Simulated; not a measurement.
**Fe3Si: single-point calculation**

- system: Fe3Si (R-3m, 4 atoms in the cell)
- method: DFT, PBE, plane waves, PAW, spin-polarised

The structure derives from a Materials Project entry. Figures and captions count atoms from 1; the log counts them from 0 in places.

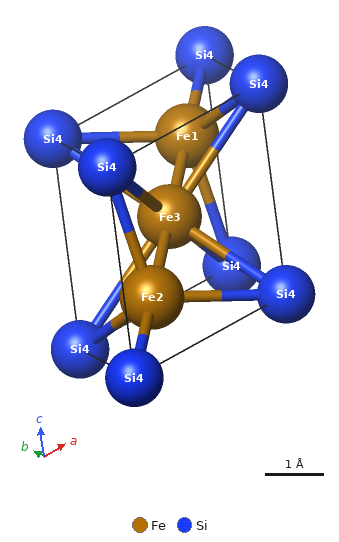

Figure 1. The input geometry (ball-and-stick view of the cell of the calculation, seen slightly off an axis; atoms are numbered from 1 in the order of the input). Near neighbours in the crystal (not all of them lie inside the picture): Fe has 4 Fe at 2.41 to 2.44 Å and 4 Si at 2.40 to 2.44 Å; Fe has 8 Fe at 2.41 to 2.44 Å and 6 Si at 2.79 Å; Si has 14 Fe at 2.40 to 2.79 Å.

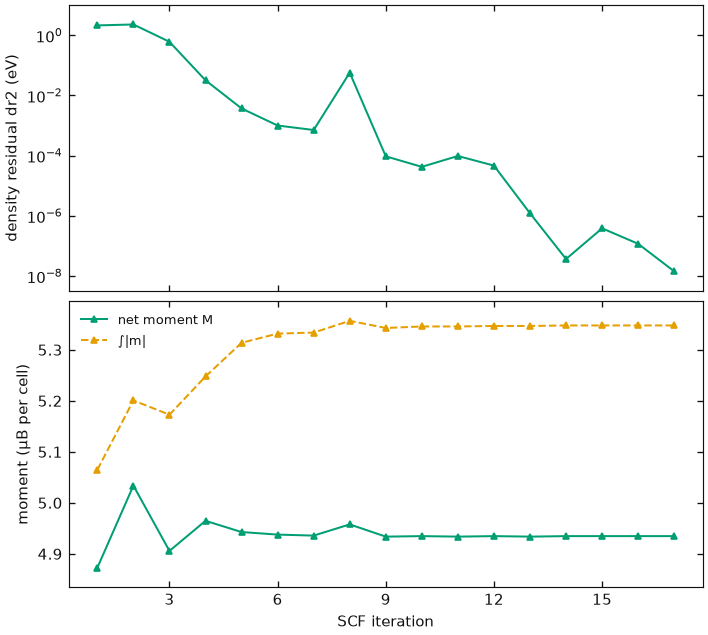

Figure 2. Convergence of the self-consistent field: density residual dr2 and magnetic moment against the SCF iteration. The residual falls unevenly and jumps up by a factor of two or more 3 times on the way down. The net moment starts and ends at 4.9 μB per cell.

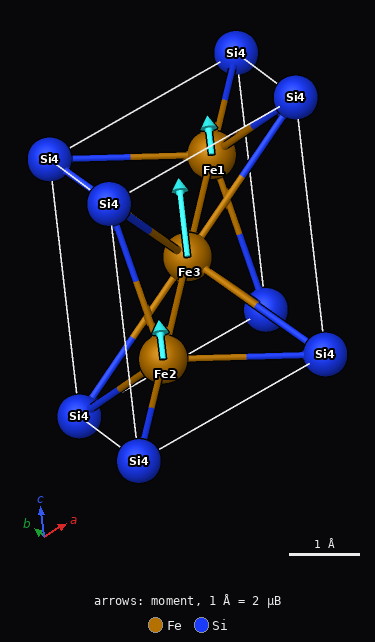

Figure 3. Magnetic moments of the sites as teal arrows (ball-and-stick view of the cell of the calculation, seen slightly off an axis; atoms are numbered from 1 in the order of the input); small moments hardly show. The run is collinear, so the axis drawn is arbitrary. Site moments: Fe3 (2.51 μB); Fe1, Fe2 (1.29 μB); Si4 (−0.06 μB). They are counted near the atoms and needn't add up to the moment of the cell.

The input that produced these results follows, with the program's output.

**The input**
```yaml
crystal:
  lattice:
    - [0.0, 2.7728569896, 2.7728569896]
    - [2.7728569896, 0.0, 2.7728569896]
    - [2.802913361, 2.802913361, -0.0300563714]
  atoms:
    - { symbol: Fe, position: [0.7496600466, 0.7496600466, 0.7510198602], spin: 1.45 }
    - { symbol: Fe, position: [0.2503399534, 0.2503399534, 0.2489801398], spin: 1.45 }
    - { symbol: Fe, position: [0.5, 0.5, 0.5], spin: 2.78 }
    - { symbol: Si, position: [0.0, 0.0, 0.0] }
basis:
  ecutwfc: 420
kpoints:
  mp_grid: { grid: [16, 16, 16] }
hamiltonian:
  xc: pbe
scf:
  occupations: { method: tetrahedron_uncorrected }
output:
  forces: true
  eigenvalues: true
  stress: true
magnetization:
  spin_polarized: true
```

Command:
```bash
dft run input.yaml --threads 1 --pin off --max-ram 2560MiB --backend cpu --events-out ev --progress --plain --runs-dir out
```

**The program's output**
```
Engine: dft, aarch64-unknown-linux-gnu
Pseudopotentials: kind: paw
Pseudopotential: Fe, paw, valence charge 16, recommended cutoff 420 eV (normal), Fe.paw
Pseudopotential: Si, paw, valence charge 4, recommended cutoff 420 eV (normal), Si.paw
Functional definition: PBE
  parameter kappa = 0.804
  parameter beta = 0.06672455060314922
  exchange = pbe_x(kappa = kappa, mu = beta*pi^2/3)
  correlation = pbe_c(beta = beta)
Crystal: 4 atoms, lattice volume = 43.333 Å³
Basis set: ecut = 420 eV, 875 PW (Γ), exchange–correlation on 54×54×54 points (8 copies of the dense FFT grid, shifted against one another)
Bands: 35, of which v1, the nominal top of the filled ones, is band 26 counted from 1 (25 counted from 0)
Symmetry: 12 space group operations
Space group: R-3m (ITA 166), of the structure as read, at distance tolerance 3.5e-5 Å
Magnetic group: BNS 166.97 (UNI 1327), of the structure as read, at distance tolerance 3.5e-5 Å
k-points: 417 of 4096
Non-local potential: Fe, projectors of the file, l = 0: 3, l = 1: 2, l = 2: 3, l = 3: 1
Non-local potential: Si, projectors of the file, l = 0: 2, l = 1: 2, l = 2: 2
PAW form: soft (Blöchl's): semilocal exchange-correlation on the pseudo side does not see the compensation charge
PAW one-centre angular grid: Fe, 590 points (default); XC on 64 Gauss nodes
PAW one-centre angular grid: Si, 110 points (default); XC on 64 Gauss nodes
Initial density: superposition of atomic densities (chi_scale 0.1, normalization cell)
Starting moments: Σ|m| = 5.68 μB on 3 of 4 sites
Initial wavefunctions: pseudopotential atomic-orbital guess
Functional: x = pbe(κ = 0.804, μ = 0.2195149727645171), c = pbe(β = 0.06672455060314922)
SCF iter   1: F=—  HF=-14078.568440 eV  |F-HF|=—  |Δ(HF+E_count)|=         —  Δρ=5.24e-2 (↑3.19e-2 ↓5.24e-2)  dr2=2.13e0  dr2_m=2.10e-1  M=4.873 μB ∫|m|=5.065 μB  β_m=0.30  ethr=3.10e-3  ⟨swp⟩=5.3  Hψ=104158  notcnv=0  defer=1
preconditioner: auto → Kerker (q_TF=auto, 2.812 Å⁻¹)  [metal: no gap  n_scr=14 (ndim 8)  ℏωp=29.8 eV  f_vac=0.000]
spin=Collinear: Kerker preconditioning applied to the charge; magnetization (m = ρ↑ − ρ↓) channel mixes plain (no charge-response kernel on spin).
SCF iter   2: F=—  HF=-14078.620501 eV  |F-HF|=—  |Δ(HF+E_count)|=   5.21e-2  Δρ=5.23e-2 (↑3.12e-2 ↓5.23e-2)  dr2=2.29e0  dr2_m=9.76e-2  M=5.034 μB ∫|m|=5.201 μB  β_m=0.30  ethr=3.10e-3  ⟨swp⟩=2.1  Hψ=42460  notcnv=0  defer=2160
SCF iter   3: F=—  HF=-14078.557905 eV  |F-HF|=—  |Δ(HF+E_count)|=   6.26e-2  Δρ=2.92e-2 (↑1.46e-2 ↓2.92e-2)  dr2=6.08e-1  dr2_m=6.70e-2  M=4.906 μB ∫|m|=5.173 μB  β_m=0.30  ethr=3.10e-3  ⟨swp⟩=2.1  Hψ=34107  notcnv=0  defer=2160
SCF iter   4: F=—  HF=-14078.440671 eV  |F-HF|=—  |Δ(HF+E_count)|=   1.17e-1  Δρ=1.03e-2 (↑1.03e-2 ↓9.75e-3)  dr2=3.19e-2  dr2_m=3.32e-2  M=4.965 μB ∫|m|=5.248 μB  β_m=1.00  ethr=1.17e-3  ⟨swp⟩=2.0  Hψ=41358  notcnv=0  defer=2112
SCF iter   5: F=—  HF=-14078.480653 eV  |F-HF|=—  |Δ(HF+E_count)|=   4.00e-2  Δρ=4.33e-3 (↑4.33e-3 ↓1.96e-3)  dr2=3.70e-3  dr2_m=2.27e-3  M=4.943 μB ∫|m|=5.314 μB  β_m=1.00  ethr=6.13e-5  ⟨swp⟩=2.8  Hψ=56381  notcnv=0  defer=2112
SCF iter   6: F=—  HF=-14078.488617 eV  |F-HF|=—  |Δ(HF+E_count)|=   7.96e-3  Δρ=1.78e-3 (↑1.78e-3 ↓8.48e-4)  dr2=1.00e-3  dr2_m=1.98e-4  M=4.938 μB ∫|m|=5.332 μB  β_m=0.30  ethr=7.11e-6  ⟨swp⟩=2.0  Hψ=43675  notcnv=0  defer=2112
Mixer restart at iter 6: flushing history
spin-set hold released at iteration 6 (site moments contracting): the magnetisation degrees of freedom join the quasi-Newton model from the next iteration; the mixer history was flushed
SCF iter   7: F=—  HF=-14078.497445 eV  |F-HF|=—  |Δ(HF+E_count)|=   8.83e-3  Δρ=1.44e-3 (↑1.44e-3 ↓7.51e-4)  dr2=7.10e-4  dr2_m=1.56e-4  M=4.936 μB ∫|m|=5.334 μB  β_m=0.65  ethr=1.93e-6  ⟨swp⟩=2.3  Hψ=49869  notcnv=0  defer=2112
SCF iter   8: F=—  HF=-14078.510601 eV  |F-HF|=—  |Δ(HF+E_count)|=   1.32e-2  Δρ=8.14e-3 (↑3.84e-3 ↓8.14e-3)  dr2=5.71e-2  dr2_m=2.16e-3  M=4.958 μB ∫|m|=5.357 μB  β_m=0.41  ethr=1.37e-6  ⟨swp⟩=3.1  Hψ=61805  notcnv=0  defer=2112  recentre
SCF iter   9: F=—  HF=-14078.506985 eV  |F-HF|=—  |Δ(HF+E_count)|=   3.62e-3  Δρ=5.98e-4 (↑5.98e-4 ↓4.39e-4)  dr2=9.48e-5  dr2_m=8.67e-5  M=4.934 μB ∫|m|=5.343 μB  β_m=0.71  ethr=1.37e-6  ⟨swp⟩=3.1  Hψ=60369  notcnv=0  defer=2112
SCF iter  10: F=—  HF=-14078.507092 eV  |F-HF|=—  |Δ(HF+E_count)|=   1.07e-4  Δρ=3.75e-4 (↑3.75e-4 ↓3.65e-4)  dr2=4.23e-5  dr2_m=3.77e-5  M=4.935 μB ∫|m|=5.346 μB  β_m=0.76  ethr=1.82e-7  ⟨swp⟩=3.3  Hψ=52535  notcnv=0  defer=2108
SCF iter  11: F=—  HF=-14078.507097 eV  |F-HF|=—  |Δ(HF+E_count)|=   5.53e-6  Δρ=4.12e-4 (↑1.27e-4 ↓4.12e-4)  dr2=9.72e-5  dr2_m=1.23e-5  M=4.934 μB ∫|m|=5.346 μB  β_m=0.76  ethr=8.13e-8  ⟨swp⟩=3.0  Hψ=56737  notcnv=0  defer=2108
SCF iter  12: F=—  HF=-14078.507092 eV  |F-HF|=—  |Δ(HF+E_count)|=   5.06e-6  Δρ=2.44e-4 (↑1.32e-4 ↓2.44e-4)  dr2=4.65e-5  dr2_m=4.74e-6  M=4.935 μB ∫|m|=5.347 μB  β_m=0.88  ethr=8.13e-8  ⟨swp⟩=2.5  Hψ=43622  notcnv=0  defer=2108
SCF iter  13: F=—  HF=-14078.507089 eV  |F-HF|=—  |Δ(HF+E_count)|=   2.77e-6  Δρ=3.06e-5 (↑3.00e-5 ↓3.06e-5)  dr2=1.21e-6  dr2_m=4.93e-8  M=4.934 μB ∫|m|=5.347 μB  β_m=0.94  ethr=8.13e-8  ⟨swp⟩=2.1  Hψ=35537  notcnv=0  defer=2108
iter 14 met the thresholds in force, and the SCF goes on: an eigenvalue changes by 74.98 meV, over its tolerance of 10.00 meV (output.eigenvalues, Limitations)
SCF iter  14: F=-14078.507089 eV  HF=-14078.507090 eV  |F-HF|=1.95e-8  |Δ(HF+E_count)|=   5.42e-8  Δρ=1.34e-5 (↑4.73e-6 ↓1.34e-5)  dr2=3.65e-8  dr2_m=2.97e-8  M=4.935 μB ∫|m|=5.348 μB  β_m=0.97  ethr=1.92e-10  ⟨swp⟩=6.5  Hψ=122218  notcnv=0
SCF iter  15: F=-14078.507089 eV  HF=-14078.507090 eV  |F-HF|=3.78e-7  |Δ(HF+E_count)|=   3.88e-8  Δρ=1.96e-5 (↑1.41e-5 ↓1.96e-5)  dr2=3.83e-7  dr2_m=2.38e-8  M=4.935 μB ∫|m|=5.348 μB  β_m=0.98  ethr=7.02e-11  ⟨swp⟩=2.7  Hψ=55128  notcnv=0  defer=2108  recentre
SCF iter  16: F=-14078.507089 eV  HF=-14078.507090 eV  |F-HF|=1.20e-7  |Δ(HF+E_count)|=   1.61e-8  Δρ=1.03e-5 (↑6.67e-6 ↓1.03e-5)  dr2=1.17e-7  dr2_m=1.89e-9  M=4.935 μB ∫|m|=5.348 μB  β_m=0.71  ethr=7.02e-11  ⟨swp⟩=2.9  Hψ=57228  notcnv=0  defer=2108
SCF iter  17: F=-14078.507090 eV  HF=-14078.507090 eV  |F-HF|=1.42e-8  |Δ(HF+E_count)|=   7.03e-9  Δρ=3.43e-6 (↑2.35e-6 ↓3.43e-6)  dr2=1.42e-8  dr2_m=1.52e-10  M=4.935 μB ∫|m|=5.348 μB  ethr=7.02e-11  ⟨swp⟩=3.0  Hψ=74432  notcnv=0
SCF 1 converged in 17 iterations: F = -14078.507090 eV  dr2 = 1.42e-8
  greatest PAW one-centre occupation: 1.002 electrons in one spin orbital (limit 2), on the Fe atom at site 2 (counted from 0), in its partial waves of l = 1
SCF converged after 17 iterations
an eigenvalue changed by more than its tolerance at an iteration that met the thresholds in force, so the SCF went on 1 time: the last check found none over its tolerance
Magnetization: 4.9350 μB (28.4675 up, 23.5325 down)
Absolute magnetization: 5.3484 μB (∫|ρ↑−ρ↓|, with the PAW one-centre terms)
Spin contamination: 0.0808 ħ² per cell (⟨S²⟩ above its minimum at these occupations)
Per-site moments (μB) at R_I (Å): [(1.2858033682966536, 0.9919033030021468), (1.2858033682966543, 0.9919033030021468), (2.5092679359354553, 0.9928290435763117), (-0.05648004919229873, 0.9919033030021468)]
Free energy (F): -14078.507090 eV
Harris-Foulkes:  -14078.507090 eV  (|F-HF|=1.42e-8)
Internal energy: -14078.507084 eV  (E = F + TS)
E sigma→0 (E₀):  -14078.507090 eV
Entropy (-TS):   -0.000006 eV (-0.001 meV/atom)
Fermi energy:    18.507957 eV
--- Per-component energies (eV) ---
  E_band       = -596.145180
  E_kinetic    = 1107.459926
  E_local      = -6966.806954  (includes V_loc(G=0)·N_el)
  E_nonlocal   = 676.222225
  E_hartree    = 2996.880818
  E_xc         = -413.891642
  E_vxc        = -509.069165  (∫ρ·V_xc dr)
  E_paw        = -4610.779035  (= ΣΔE_a)
  E_vpaw       = -897.714342  (= ΣTr[D̂ρ^β])
  E_aug_tail   = 0.002583  (compensation charges beyond the density's cutoff)
  E_ewald      = -6867.595005
  E_smearing   = -0.000006  (= −TS)
  E_closure    = -0.000000  (closes the sum)
  Σ components = -14078.507090   (vs F -14078.507090, Δ=0.00e0)
--- Forces (eV/Å), atoms counted from 1 ---
  atom   1  Fe    -0.00051070    -0.00051070     0.00051070
  atom   2  Fe     0.00051070     0.00051070    -0.00051070
  atom   3  Fe     0.00000000     0.00000000    -0.00000000
  atom   4  Si     0.00000000    -0.00000000    -0.00000000
  max |Σ_I F_I| component: 3.70e-17 eV/Å
--- Stress (GPa, compression-positive) ---
        3.269300      -1.588254       1.588254
       -1.588254       3.269300       1.588254
        1.588254       1.588254       3.269300
  P = ⅓ Tr σ = 3.2693 GPa (32.693 kbar)
--- Band table (eV; the first three rows and the last of 834) ---
  k-point 0 ↑: bands = ["-70.1308", "-68.8711", "-68.8530", "-36.1956", "-36.1956", "-36.1927", "-34.9932", "-34.9773", "-34.9773", "-34.9135", "-34.8979", "-34.8979", "6.8144", "13.8267", "13.8267", "14.0703", "14.1328", "14.1328", "15.2226", "15.2241", "15.2241", "17.2903", "17.2903", "17.8493", "17.8915", "17.8915", "18.2906", "18.2906", "22.3710", "22.7931", "22.8767", "22.8767", "23.9055", "24.1259", "24.1259"]
  k-point 1 ↑: bands = ["-70.1307", "-68.8710", "-68.8532", "-36.1958", "-36.1958", "-36.1927", "-34.9919", "-34.9765", "-34.9765", "-34.9150", "-34.8986", "-34.8986", "6.8688", "13.7646", "13.7646", "14.0128", "14.2352", "14.2352", "15.2072", "15.2209", "15.2209", "17.2831", "17.2831", "17.7860", "17.8453", "17.8453", "18.2955", "18.2955", "22.0355", "22.8255", "22.8255", "22.9711", "23.9114", "24.1764", "24.1764"]
  k-point 2 ↑: bands = ["-70.1305", "-68.8706", "-68.8538", "-36.1964", "-36.1964", "-36.1927", "-34.9881", "-34.9740", "-34.9740", "-34.9193", "-34.9005", "-34.9005", "7.0304", "13.6731", "13.6731", "13.8430", "14.4424", "14.4424", "15.1522", "15.2147", "15.2147", "17.2601", "17.2601", "17.6305", "17.7301", "17.7301", "18.2927", "18.2927", "21.4470", "22.7097", "22.7097", "22.9156", "24.2525", "24.2525", "24.2633"]
  k-point 416 ↓: bands = ["-67.3417", "-67.3411", "-67.1560", "-33.6164", "-33.5518", "-33.5388", "-33.5070", "-33.4236", "-33.4224", "-33.2138", "-33.2068", "-33.1781", "9.7500", "12.6292", "13.2369", "14.4344", "15.5179", "16.5744", "16.6251", "16.9272", "17.4396", "17.5675", "17.5932", "18.2513", "19.3507", "19.3937", "19.5727", "19.7420", "20.0912", "20.3423", "20.4921", "24.8034", "25.7028", "27.3788", "27.4207"]
```

**Key numbers**

| quantity | value |
| --- | --- |
| outcome | converged |
| space group (tolerance 0.01 Å) | R-3m (166) |
| electrons treated | 52 |
| free energy | −14078.5071 eV |
| Fermi energy | 18.508 eV |
| gap on the k-point mesh | none (metallic) |
| net moment of the cell | 4.94 μB |
| integrated absolute moment | 5.35 μB |
| pressure | 3.27 GPa |
| largest force (length of the vector) | 0.001 eV/Å |
| hardware | 1 thread of Arm Neoverse V2, 128 GiB of memory available, shared host |
| wall time | 2.3 min |
| peak memory | 1.1 GiB |

**Notes**

Settings chosen away from the usual ones: scf.occupations.width removed; scf.occupations.method set to tetrahedron_uncorrected (from gaussian).
